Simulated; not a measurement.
## AlBH₄O₂: single-point calculation

- system: AlBH₄O₂
- method: RKS wB97M-V/def2-TZVPP

The geometry comes from this level: PBE0-D4/def2-TZVP.

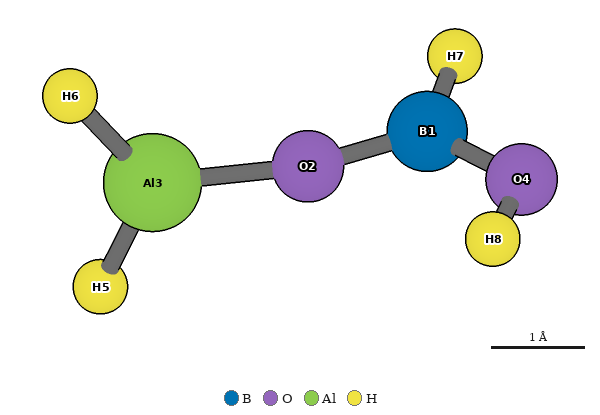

Figure 1. The structure (ball-and-stick view, seen at a tilt; atoms are numbered from 1 in the order of the input). Sticks mark near contacts. Bond lengths as drawn: Al–H 1.58 Å, Al–O 1.68 Å, B–H 1.20 Å, B–O 1.35 to 1.36 Å and H–O 0.96 Å.

### Summary

```json
{"quantity": "outcome", "value": "converged"}
{"quantity": "total energy", "value": "−11436.4407 eV"}
{"quantity": "SCF solution under orbital rotations", "value": "stable"}
{"quantity": "hardware", "value": "2 threads of Arm Neoverse V2, 23 GiB of memory available, shared host"}
{"quantity": "wall time", "value": "7.5 s (CPU time 14 s)"}
{"quantity": "peak memory", "value": "0.49 GiB"}
```

### Input
```yaml
crystal:
  periodic: [false, false, false]
  atoms:
    - {symbol: B, position_ang: [0.516719, -1.078561, -0.147780]}
    - {symbol: O, position_ang: [-0.052842, 0.133549, 0.010077]}
    - {symbol: Al, position_ang: [-0.429931, 1.773128, -0.066799]}
    - {symbol: O, position_ang: [0.021200, -2.190011, 0.458243]}
    - {symbol: H, position_ang: [-1.432865, 2.239420, -1.191687]}
    - {symbol: H, position_ang: [0.203975, 2.719812, 1.024371]}
    - {symbol: H, position_ang: [1.489615, -1.225823, -0.833378]}
    - {symbol: H, position_ang: [-0.756739, -1.999549, 0.991288]}
basis:
  gaussian: {orbitals: def2-TZVPP}
hamiltonian: {xc: {name: wB97M-V}}
```

Launched with:
```bash
dft run in.yaml --threads 2 --pin off --events-out ev --progress --plain --max-ram 4352MiB
```

### Log
```
Functional definition: wB97M-V
  name "wB97M-V"
  cite "Mardirossian & Head-Gordon, J. Chem. Phys. 144, 214110 (2016) doi:10.1063/1.4952647"
  cite "Becke, J. Chem. Phys. 107, 8554 (1997) doi:10.1063/1.475007"
  cite "Vydrov & Van Voorhis, J. Chem. Phys. 133, 244103 (2010) doi:10.1063/1.3521275"
  # Of w^i u^j: cxij and so on, Table III.
  parameter omega = 0.3/bohr
  parameter cx = 0.15
  parameter cx01 = 1.007
  parameter cx10 = 0.259
  parameter css00 = 0.443
  parameter css04 = -1.437
  parameter css10 = -4.535
  parameter css20 = -3.390
  parameter css43 = 4.278
  parameter cos00 = 1.000
  parameter cos10 = 1.358
  parameter cos20 = 2.924
  parameter cos21 = -8.812
  parameter cos60 = -1.390
  parameter cos61 = 9.142
  parameter b = 6.0
  parameter c = 0.01
  gx(w, u) = 1 - cx + cx01*u + cx10*w
  gss(w, u) = css00 + css04*u^4 + css10*w + css20*w^2 + css43*w^4*u^3
  gos(w, u) = cos00 + cos10*w + (cos20 + cos21*u)*w^2 + (cos60 + cos61*u)*w^6
  exchange = spin_sum(e_x_unif_sr(omega)*gx(b97_w, b97_u_x)) + cx*exact_x_sr(omega) + exact_x_lr(omega)
  correlation = spin_sum(e_c_pw_mod_same_spin*gss(b97_w, b97_u_same))
      + integral(e_c_pw_mod_opposite_spin*gos(b97_w_opposite, b97_u_opposite)) + vv10(b, c)
979 factors; their error is unknown
247 factors; integrals over basis functions are off by at most 1.2e-5 eV
mean field evaluation 1: about -11429.6685 eV, gradient 6.4e1 eV
mean field evaluation 2: about -11428.0729 eV, gradient 7.4e1 eV
mean field evaluation 4: about -11436.4105 eV, gradient 3.5e0 eV
mean field evaluation 8: about -11436.4406 eV, gradient 3.6e-2 eV
mean field -11436.44059429 eV, -420.2814399424 hartree, gradient 7.2e-5 eV, S^2 0.000000; 0 other end points of the search recorded, 0 dependent functions left out
reference -11436.44065191 eV, -420.2814420597 hartree; 19, 19 occupied and 172, 172 virtual orbitals, 979 factors
Total energy: -11436.44065191 eV, -420.2814420597 hartree
```
